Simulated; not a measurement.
# TeO2: relaxing the atoms and phonons

Aim: for TeO2, 2 runs in a chain (relaxing the atoms and phonons).

Computed with an electronic-structure code (DFT LDA, scalar-relativistic, plane waves, PAW, unless a step's input says otherwise).

## Step 1: Starting point

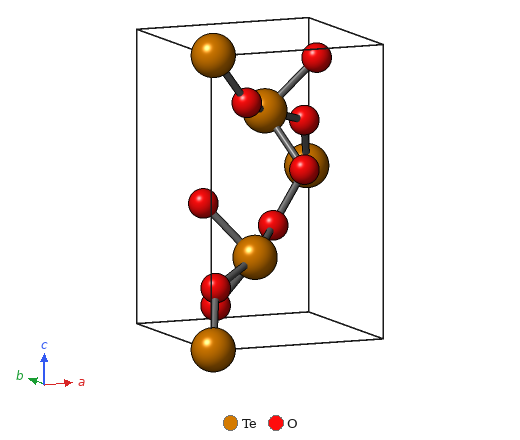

Start, viewed slightly off an axis; tellurium orange, oxygen red. Atoms on the faces are drawn again on the opposite ones.

As a file:

```cif
data_structure
_symmetry_space_group_name_H-M 'P4_12_12'
_symmetry_Int_Tables_number 92
_cell_length_a 4.7960
_cell_length_b 4.7960
_cell_length_c 7.6260
_cell_angle_alpha 90.000
_cell_angle_beta 90.000
_cell_angle_gamma 90.000
_cell_volume 175.41
loop_
_atom_site_label
_atom_site_type_symbol
_atom_site_symmetry_multiplicity
_atom_site_Wyckoff_symbol
_atom_site_fract_x
_atom_site_fract_y
_atom_site_fract_z
_atom_site_occupancy
Te1 Te 4 a 0.02000 0.02000 0.00000 1
O1 O 8 b 0.14200 0.26800 0.18200 1
```

The structure rests on an entry of the Crystallography Open Database; cell or positions may have been set otherwise for this series.

## Step 2: Relaxing the atoms: TeO2, no spin

The input, input.yaml:

```yaml
crystal:
  lattice:
    - [4.796, 0.0, 0.0]
    - [0.0, 4.796, 0.0]
    - [0.0, 0.0, 7.626]
  atoms:
    - { symbol: Te, position: [0.02, 0.02, 0.0] }
    - { symbol: Te, position: [0.48, 0.52, 0.25] }
    - { symbol: Te, position: [0.98, 0.98, 0.5] }
    - { symbol: Te, position: [0.52, 0.48, 0.75] }
    - { symbol: O, position: [0.142, 0.268, 0.182] }
    - { symbol: O, position: [0.232, 0.642, 0.432] }
    - { symbol: O, position: [0.858, 0.732, 0.682] }
    - { symbol: O, position: [0.768, 0.358, 0.932] }
    - { symbol: O, position: [0.642, 0.232, 0.568] }
    - { symbol: O, position: [0.732, 0.858, 0.318] }
    - { symbol: O, position: [0.358, 0.768, 0.068] }
    - { symbol: O, position: [0.268, 0.142, 0.818] }
scf:
  occupations: { method: fixed }
output:
  forces: true
  stress: true
  write_density: true
  write_potential: true
  elf: true
  volumetric_format: npy
hamiltonian:
  xc: lda
kpoints:
  mp_grid: { grid: [5, 5, 3] }
relax:
  f_tol: 0.004
```

On the command line:

```console
dft run input.yaml --threads 8 --pin off --max-ram 20480MiB --backend cpu --events-out ev --progress --plain --runs-dir out
```

The program printed:

```text
Warning: output.stress: scf.convergence.dr2_threshold = 1.6e-8 eV (the default of a walk held to its f_tol) is looser than the 1.2e-9 eV advised for a printed stress (1e-10 eV for each atom of the cell: 12). What an SCF threshold leaves in a stress goes as its square root, and in the free energy as the threshold itself, and one threshold admits the most on a small cell: of the crystals measured, under no hybrid functional and no lock of the moments, on runs that ended without the residual-converged pass, on stresses that held no estimate of that error, the worst erred by over 100 MPa in a component at 1e-7 eV an atom and by under 5 at 1e-10. Every solve of this run answers to scf.convergence.dr2_threshold, and the tensor of one is reported: a single SCF on the reported geometry and on this run's grids (its basis.xc_grid and basis.ecutrho_ratio typed), with scf.convergence.dr2_threshold at 1.2e-9 eV or tighter, prints it and tightens no other solve. Else set scf.convergence.dr2_threshold to 1.2e-9 eV or tighter. The threshold is an SCF's pass mark: one that does not reach it within its budget of iterations ends unconverged, or closes short of it on a stop that the run arms, and scf.convergence.dr2_threshold's page says what that costs each kind of run
Warning: RAYON_NUM_THREADS=8 ignored (pool sized by the plan → 8); use --threads N
Engine: dft, aarch64-unknown-linux-gnu
Pseudopotentials: kind: paw
Pseudopotential: Te, paw, valence charge 16, recommended cutoff 420 eV (normal), Te.paw
Pseudopotential: O, paw, valence charge 6, recommended cutoff 420 eV (normal), O.paw
Functional definition: SPW92
  exchange = slater_x
  correlation = pw_c
Crystal: 12 atoms, lattice volume = 175.410 Å³
Basis set: ecut = 420 eV, 3341 PW (Γ)
Bands: 68, of which v1, the nominal top of the filled ones, is band 56 counted from 1 (55 counted from 0)
Symmetry: 8 space group operations
Space group: P41212 (ITA 92), of the structure as read, at distance tolerance 5.6e-5 Å
k-points: 12 of 75 (time reversal used)
Non-local potential: Te, projectors of the file, l = 0: 2, l = 1: 2, l = 2: 2, l = 3: 2
Non-local potential: O, projectors of the file, l = 0: 2, l = 1: 2, l = 2: 1
PAW form: soft (Blöchl's): semilocal exchange-correlation on the pseudo side does not see the compensation charge
PAW frozen core: Te, regenerated for the run's functional, and the local potential with it (the file was generated under x = pbe(κ = 0.804, μ = 0.2195149727645171), c = pbe(β = 0.06672455060314922))
PAW frozen core: O, regenerated for the run's functional, and the local potential with it (the file was generated under x = pbe(κ = 0.804, μ = 0.2195149727645171), c = pbe(β = 0.06672455060314922))
PAW one-centre angular grid: Te, 590 points (default); XC on 64 Gauss nodes
PAW one-centre angular grid: O, 110 points (default); XC on 64 Gauss nodes
Initial density: superposition of atomic densities (neutral atoms: chi_scale 0, normalization atom), corrected by the library's trained network
Initial wavefunctions: pseudopotential atomic-orbital guess
Functional: x = slater, c = lda
SCF iter   1: F=—  HF=-31742.905096 eV  |F-HF|=—  |Δ(HF+E_count)|=         —  Δρ=1.56e-2  dr2=3.86e-1  ethr=1.77e-3  ⟨swp⟩=5.0  Hψ=3147  notcnv=0  defer=120
preconditioner: auto → Resta (q_TF=auto, 2.532 Å⁻¹)  ε∞=4.8  [insulator: Δε(μ)=2.694 eV  Ē_g=12.221 eV  n_scr=46 (ndim 8)  ℏωp=23.8 eV  f_vac=0.045  ε∞_Penn≈4.8]
SCF iter   2: F=—  HF=-31742.806679 eV  |F-HF|=—  |Δ(HF+E_count)|=   9.84e-2  Δρ=4.34e-3  dr2=1.18e-2  ethr=3.45e-4  ⟨swp⟩=2.0  Hψ=1186  notcnv=0  defer=119
SCF iter   3: F=—  HF=-31742.803780 eV  |F-HF|=—  |Δ(HF+E_count)|=   2.90e-3  Δρ=1.96e-3  dr2=3.63e-3  ethr=1.06e-5  ⟨swp⟩=2.6  Hψ=1291  notcnv=0  defer=120
SCF iter   4: F=—  HF=-31742.803149 eV  |F-HF|=—  |Δ(HF+E_count)|=   6.30e-4  Δρ=6.17e-4  dr2=4.54e-4  ethr=3.24e-6  ⟨swp⟩=1.0  Hψ=737  notcnv=0  defer=120
SCF iter   5: F=—  HF=-31742.803095 eV  |F-HF|=—  |Δ(HF+E_count)|=   5.47e-5  Δρ=1.04e-4  dr2=2.26e-5  ethr=4.05e-7  ⟨swp⟩=2.0  Hψ=1409  notcnv=0  defer=91
SCF iter   6: F=—  HF=-31742.803206 eV  |F-HF|=—  |Δ(HF+E_count)|=   1.11e-4  Δρ=1.42e-5  dr2=4.77e-7  ethr=2.02e-8  ⟨swp⟩=2.8  Hψ=1131  notcnv=0  defer=86
SCF iter   7: F=-31742.803206 eV  HF=-31742.803206 eV  |F-HF|=1.20e-9  |Δ(HF+E_count)|=  8.59e-10  Δρ=2.38e-6  dr2=1.29e-8  ethr=3.57e-10  ⟨swp⟩=9.1  Hψ=5296  notcnv=0
SCF 1 converged in 7 iterations: F = -31742.803206 eV  dr2 = 1.29e-8
relax step   1: F+E_penalty+E_count = -31742.80320572 eV  Δ(F+E_penalty+E_count) = +0.000e0 eV  max|allowed force component| = 6.444e-1 eV/Å  Δτ_max = 0.0000 Å  (7 SCF iters, dr2 threshold 4.00e-7 eV, accepted)
Initial density: handed on by an earlier stage of this run
Initial wavefunctions: those handed on with the density
iter 1 solved again at ethr=1.05e-4 eV; its pass at ethr=3.10e-3 eV (dr2=1.18e-1 eV) is discarded
SCF iter   1: F=—  HF=-31743.007808 eV  |F-HF|=—  |Δ(HF+E_count)|=         —  Δρ=1.26e-2  dr2=1.18e-1  ethr=1.05e-4  ⟨swp⟩=1.3  Hψ=2700  notcnv=0  defer=111
preconditioner: auto → Resta (q_TF=auto, 2.532 Å⁻¹)  ε∞=4.7  [insulator: Δε(μ)=2.976 eV  Ē_g=12.349 eV  n_scr=46 (ndim 8)  ℏωp=23.8 eV  f_vac=0.041  ε∞_Penn≈4.7]
SCF iter   2: F=—  HF=-31742.983277 eV  |F-HF|=—  |Δ(HF+E_count)|=   2.45e-2  Δρ=6.41e-3  dr2=3.29e-2  ethr=1.05e-4  ⟨swp⟩=2.0  Hψ=1044  notcnv=0  defer=119
SCF iter   3: F=—  HF=-31742.975953 eV  |F-HF|=—  |Δ(HF+E_count)|=   7.32e-3  Δρ=2.42e-3  dr2=8.27e-3  ethr=2.94e-5  ⟨swp⟩=2.0  Hψ=1076  notcnv=0  defer=119
SCF iter   4: F=—  HF=-31742.973697 eV  |F-HF|=—  |Δ(HF+E_count)|=   2.26e-3  Δρ=4.52e-4  dr2=2.27e-4  ethr=7.39e-6  ⟨swp⟩=2.3  Hψ=1096  notcnv=0  defer=119
SCF iter   5: F=-31742.973705 eV  HF=-31742.973705 eV  |F-HF|=3.37e-7  |Δ(HF+E_count)|=   7.50e-6  Δρ=9.30e-5  dr2=1.29e-5  ethr=2.32e-8  ⟨swp⟩=9.8  Hψ=6567  notcnv=0
SCF 2 converged in 5 iterations: F = -31742.973705 eV  dr2 = 1.29e-5
relax step   2: F+E_penalty+E_count = -31742.97370525 eV  Δ(F+E_penalty+E_count) = -1.705e-1 eV  max|allowed force component| = 2.430e-1 eV/Å  Δτ_max = 0.0834 Å  (5 SCF iters, dr2 threshold 2.59e-5 eV, accepted)
SCF iter   1: F=—  HF=-31743.020614 eV  |F-HF|=—  |Δ(HF+E_count)|=         —  Δρ=6.48e-3  dr2=2.30e-2  ethr=1.76e-4  ⟨swp⟩=4.7  Hψ=1631  notcnv=0  defer=119
preconditioner: auto → Resta (q_TF=auto, 2.532 Å⁻¹)  ε∞=4.7  [insulator: Δε(μ)=2.997 eV  Ē_g=12.384 eV  n_scr=46 (ndim 8)  ℏωp=23.8 eV  f_vac=0.038  ε∞_Penn≈4.7]
SCF iter   2: F=—  HF=-31743.016280 eV  |F-HF|=—  |Δ(HF+E_count)|=   4.33e-3  Δρ=3.29e-3  dr2=6.31e-3  ethr=2.05e-5  ⟨swp⟩=2.8  Hψ=1223  notcnv=0  defer=119
SCF iter   3: F=—  HF=-31743.015199 eV  |F-HF|=—  |Δ(HF+E_count)|=   1.08e-3  Δρ=1.01e-3  dr2=1.38e-3  ethr=5.63e-6  ⟨swp⟩=2.0  Hψ=1079  notcnv=0  defer=119
SCF iter   4: F=—  HF=-31743.014973 eV  |F-HF|=—  |Δ(HF+E_count)|=   2.27e-4  Δρ=1.86e-4  dr2=5.65e-5  ethr=1.23e-6  ⟨swp⟩=2.2  Hψ=1131  notcnv=0  defer=119
SCF iter   5: F=-31743.014963 eV  HF=-31743.014963 eV  |F-HF|=4.08e-7  |Δ(HF+E_count)|=   9.32e-6  Δρ=4.39e-5  dr2=3.30e-6  ethr=3.30e-9  ⟨swp⟩=9.0  Hψ=6318  notcnv=0
SCF 3 converged in 5 iterations: F = -31743.014963 eV  dr2 = 3.30e-6
relax step   3: F+E_penalty+E_count = -31743.01496279 eV  Δ(F+E_penalty+E_count) = -4.126e-2 eV  max|allowed force component| = 5.920e-2 eV/Å  Δτ_max = 0.0309 Å  (5 SCF iters, dr2 threshold 3.69e-6 eV, accepted)
[... 7 lines left out ...]
relax step   4: F+E_penalty+E_count = -31743.01687930 eV  Δ(F+E_penalty+E_count) = -1.917e-3 eV  max|allowed force component| = 2.169e-2 eV/Å  Δτ_max = 0.0067 Å  (5 SCF iters, dr2 threshold 2.19e-7 eV, accepted)
SCF iter   1: F=—  HF=-31743.016929 eV  |F-HF|=—  |Δ(HF+E_count)|=         —  Δρ=3.29e-4  dr2=7.26e-5  ethr=7.93e-7  ⟨swp⟩=2.0  Hψ=1465  notcnv=0  defer=119
preconditioner: auto → Resta (q_TF=auto, 2.532 Å⁻¹)  ε∞=4.7  [insulator: Δε(μ)=2.978 eV  Ē_g=12.407 eV  n_scr=46 (ndim 8)  ℏωp=23.8 eV  f_vac=0.040  ε∞_Penn≈4.7]
SCF iter   2: F=—  HF=-31743.016910 eV  |F-HF|=—  |Δ(HF+E_count)|=   1.90e-5  Δρ=1.45e-4  dr2=1.45e-5  ethr=6.49e-8  ⟨swp⟩=2.0  Hψ=1158  notcnv=0  defer=115
SCF iter   3: F=—  HF=-31743.017029 eV  |F-HF|=—  |Δ(HF+E_count)|=   1.19e-4  Δρ=6.95e-5  dr2=3.96e-6  ethr=1.29e-8  ⟨swp⟩=3.0  Hψ=1191  notcnv=0  defer=85
SCF iter   4: F=—  HF=-31743.017029 eV  |F-HF|=—  |Δ(HF+E_count)|=   9.46e-7  Δρ=7.40e-6  dr2=9.01e-8  ethr=3.53e-9  ⟨swp⟩=2.0  Hψ=1010  notcnv=0  defer=85
SCF iter   5: F=-31743.017029 eV  HF=-31743.017029 eV  |F-HF|=1.22e-9  |Δ(HF+E_count)|=  2.44e-10  Δρ=2.53e-6  dr2=6.71e-9  ethr=2.62e-11  ⟨swp⟩=8.4  Hψ=4875  notcnv=0
SCF 5 converged in 5 iterations: F = -31743.017029 eV  dr2 = 6.71e-9
relax step   5: F+E_penalty+E_count = -31743.01702855 eV  Δ(F+E_penalty+E_count) = -1.493e-4 eV  max|allowed force component| = 1.254e-3 eV/Å  Δτ_max = 0.0018 Å  (5 SCF iters, accepted)
NSCF: frozen V_eff on 12 k-points
the band table was solved once a step of the walk had ended and its energy, with any forces and stress, was formed, with the checks that follow a solve (3894 applications of the Hamiltonian). They found nothing against the state; the energy, forces and stress were not computed again (output.eigenvalues in the input reference)
SCF converged after 5 iterations
Free energy (F): -31743.017029 eV
Harris-Foulkes:  -31743.017029 eV  (|F-HF|=1.22e-9)
Internal energy: -31743.017029 eV  (E = F + TS)
E sigma→0 (E₀):  -31743.017029 eV
Fermi energy:    7.849178 eV
--- Per-component energies (eV) ---
  E_band       = -1106.840397
  E_kinetic    = 2123.734135
  E_local      = -7616.501970  (includes V_loc(G=0)·N_el)
  E_nonlocal   = -819.719451
  E_hartree    = 4097.147532
  E_xc         = -1073.733125
  E_vxc        = -1163.317927  (∫ρ·V_xc dr)
  E_paw        = -19218.149006  (= ΣΔE_a)
  E_vpaw       = -1825.349013  (= ΣTr[D̂ρ^β])
  E_aug_tail   = 0.019073  (compensation charges beyond the density's cutoff)
  E_ewald      = -9239.304234
  E_core_change = 3.490017  (= ΣΔE_core)
  E_smearing   = -0.000000  (= −TS)
  E_closure    = 0.000000  (closes the sum)
  Σ components = -31743.017029   (vs F -31743.017029, Δ=0.00e0)
--- Forces (eV/Å), atoms counted from 1 ---
  atom   1  Te     0.00004511     0.00004511     0.00000000
  atom   2  Te    -0.00004511     0.00004511    -0.00000000
  atom   3  Te    -0.00004511    -0.00004511     0.00000000
  atom   4  Te     0.00004511    -0.00004511    -0.00000000
  atom   5  O      0.00125441     0.00042053     0.00124921
  atom   6  O     -0.00042053     0.00125441     0.00124921
  atom   7  O     -0.00125441    -0.00042053     0.00124921
  atom   8  O      0.00042053    -0.00125441     0.00124921
  atom   9  O      0.00125441    -0.00042053    -0.00124921
  atom  10  O     -0.00042053    -0.00125441    -0.00124921
  atom  11  O     -0.00125441     0.00042053    -0.00124921
  atom  12  O      0.00042053     0.00125441    -0.00124921
  max |Σ_I F_I| component: 3.12e-17 eV/Å
--- Stress (GPa, compression-positive) ---
       -1.962995       0.000000       0.000000
        0.000000      -1.962995       0.000000
        0.000000       0.000000      -4.252289
  P = ⅓ Tr σ = -2.7261 GPa (-27.261 kbar)
--- Band table (eV; the first three rows and the last of 12) ---
  k-point 0: bands = ["-29.4070", "-29.3917", "-29.3917", "-29.3860", "-29.3479", "-29.3471", "-29.3457", "-29.3457", "-29.3114", "-29.3113", "-29.3065", "-29.3065", "-29.2534", "-29.2503", "-29.2503", "-29.2481", "-29.2121", "-29.2044", "-29.2044", "-29.2023", "-11.8165", "-10.6488", "-10.6488", "-9.2397", "-9.1952", "-9.1952", "-9.1314", "-9.1236", "-4.0528", "-2.5280", "-2.5280", "1.0749", "1.4773", "2.2017", "2.6562", "2.6562", "3.1411", "3.2589", "3.6236", "3.6236", "4.7591", "4.7725", "4.8047", "4.8047", "5.2444", "5.6243", "5.6243", "5.8859", "6.2426", "6.4428", "6.5401", "6.5401", "6.8725", "6.8725", "7.1156", "7.4899", "11.0048", "12.1092", "12.1092", "12.3405", "13.1275", "13.1275", "13.4878", "14.2151", "14.3970", "14.3970", "14.6926", "15.6387"]
  k-point 1: bands = ["-29.4044", "-29.3982", "-29.3877", "-29.3862", "-29.3475", "-29.3468", "-29.3464", "-29.3460", "-29.3102", "-29.3101", "-29.3077", "-29.3076", "-29.2529", "-29.2517", "-29.2491", "-29.2484", "-29.2108", "-29.2075", "-29.2028", "-29.2023", "-11.6682", "-11.2501", "-10.0107", "-9.4804", "-9.2540", "-9.2507", "-9.0710", "-8.9974", "-3.9407", "-3.4731", "-1.1752", "0.3721", "1.2912", "1.8711", "2.6795", "3.0486", "3.4997", "3.5773", "3.6160", "4.0388", "4.2743", "4.4359", "4.7001", "4.9200", "4.9716", "5.4293", "5.5758", "5.7946", "6.0885", "6.1901", "6.7966", "6.8494", "6.9783", "7.1875", "7.2612", "7.5222", "11.3092", "11.8855", "12.2340", "12.6353", "12.7717", "12.8127", "13.3638", "14.0424", "14.0476", "14.0597", "15.2354", "15.7628"]
  k-point 2: bands = ["-29.4055", "-29.3932", "-29.3914", "-29.3868", "-29.3479", "-29.3472", "-29.3457", "-29.3457", "-29.3111", "-29.3110", "-29.3068", "-29.3068", "-29.2530", "-29.2504", "-29.2502", "-29.2484", "-29.2114", "-29.2049", "-29.2043", "-29.2027", "-11.6978", "-10.7015", "-10.5413", "-9.5873", "-9.3683", "-9.3408", "-8.9650", "-8.8802", "-3.8504", "-2.6479", "-2.2934", "0.6917", "1.1212", "1.7862", "2.6433", "2.7567", "3.0814", "3.3410", "3.5601", "3.8308", "4.6874", "4.7970", "5.0773", "5.1392", "5.3406", "5.3714", "5.7552", "6.0179", "6.1488", "6.3586", "6.6711", "6.6724", "6.9430", "7.0364", "7.1423", "7.7003", "11.0042", "11.8471", "11.9667", "12.3534", "13.2419", "13.3047", "13.5287", "13.9851", "14.1919", "14.5876", "14.7314", "15.4016"]
  k-point 11: bands = ["-29.3970", "-29.3957", "-29.3924", "-29.3915", "-29.3472", "-29.3471", "-29.3463", "-29.3462", "-29.3101", "-29.3100", "-29.3078", "-29.3076", "-29.2508", "-29.2506", "-29.2499", "-29.2497", "-29.2073", "-29.2066", "-29.2052", "-29.2048", "-10.9152", "-10.7632", "-10.5028", "-10.3885", "-9.3229", "-9.2389", "-9.1584", "-9.0933", "-2.9134", "-2.7611", "-1.9192", "-1.6884", "1.7895", "1.9179", "2.4423", "2.5646", "2.7631", "2.8066", "3.6852", "3.7319", "4.8081", "4.9530", "5.5002", "5.6714", "5.9070", "6.0312", "6.1104", "6.2231", "6.3933", "6.4172", "6.4766", "6.5874", "6.8421", "7.2407", "7.3897", "7.4614", "11.3788", "11.7034", "12.1062", "12.2812", "12.9906", "13.1785", "13.5177", "13.7058", "14.5551", "14.6332", "14.7603", "14.8728"]
--- Relaxed structure (5 steps of the walk, 5 accepted, 0 SCFs on fresh bases) ---
  F+E_penalty+E_count = -31743.01702855 eV   max|allowed force component| = 1.254e-3 eV/Å
  atoms:
    - { symbol: Te, position: [0.023619004302766748, 0.023619004302766748, 2.3050205538326477e-19] }
    - { symbol: Te, position: [0.47638099569723324, 0.5236190043027666, 0.25] }
    - { symbol: Te, position: [0.9763809956972328, 0.9763809956972328, 0.5] }
    - { symbol: Te, position: [0.5236190043027666, 0.47638099569723324, 0.75] }
    - { symbol: O, position: [0.1389044970709149, 0.2550694860762808, 0.1887055679692441] }
    - { symbol: O, position: [0.24493051392371923, 0.6389044970709149, 0.4387055679692441] }
    - { symbol: O, position: [0.861095502929085, 0.7449305139237191, 0.6887055679692442] }
    - { symbol: O, position: [0.7550694860762808, 0.361095502929085, 0.9387055679692442] }
    - { symbol: O, position: [0.6389044970709149, 0.24493051392371923, 0.5612944320307559] }
    - { symbol: O, position: [0.7449305139237191, 0.861095502929085, 0.31129443203075596] }
    - { symbol: O, position: [0.361095502929085, 0.7550694860762808, 0.061294432030755935] }
    - { symbol: O, position: [0.2550694860762808, 0.13890449707091493, 0.811294432030756] }
```

Run time: 12 s. Hardware: 8 threads of Arm Neoverse V1, shared host; peak memory 0.83 GiB.

The steps of the relaxation:

```csv
step,energy from step 1 (eV/cell),largest force component (eV/Å)
1,0.0000,0.6444
2,-0.1705,0.2430
3,-0.2118,0.0592
4,-0.2137,0.0217
5,-0.2138,0.0013
```

Step 1 is the start.

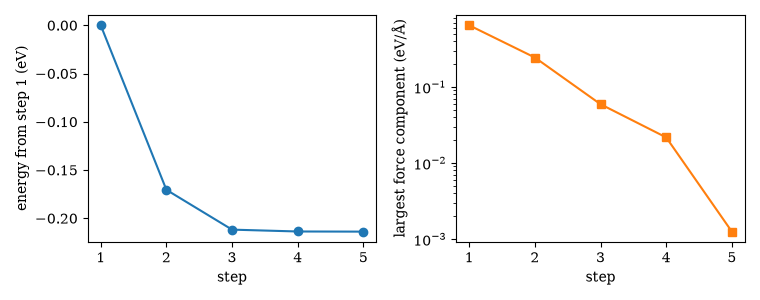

Energy and largest force along the relaxation.

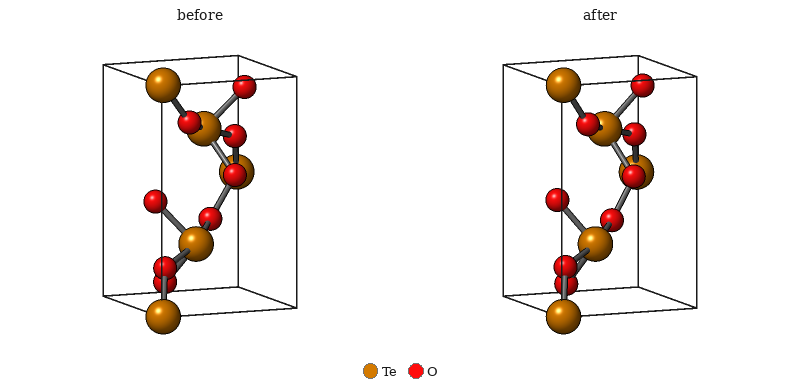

The structure before (left) and after (right) the relaxation, drawn at the same scale. The change is too small to see at this scale.

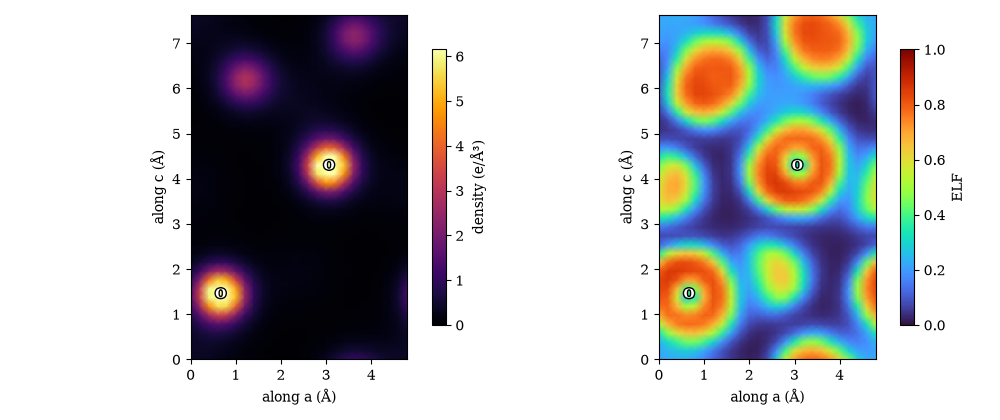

Density (left) and ELF (right) in a lattice plane of the grid's cell (edges 4.80 and 7.63 Å, at 0.245 of the third edge), which holds O. Only atoms in the plane are labelled; the density scale stops at 6.15 e/Å³. Both are smooth fields of the valence electrons: close to the nuclei they are not physical.

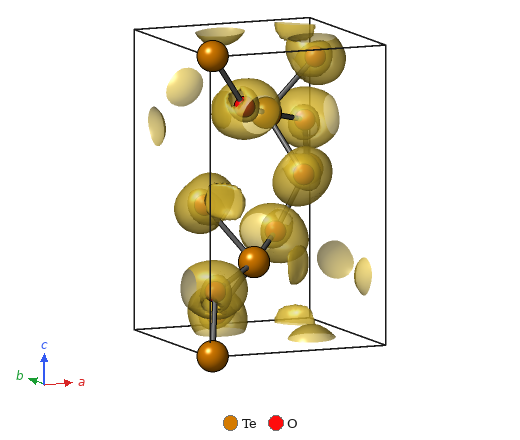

Surface of ELF = 0.76, drawn in one cell.

Outside the cores ELF peaks at 0.87 beside O, off the lines to its neighbours, 0.6 Å from O; 0.82 beside Te, off the lines to its neighbours, 1.3 Å from Te.

(Part 1 of 2 ends here.)
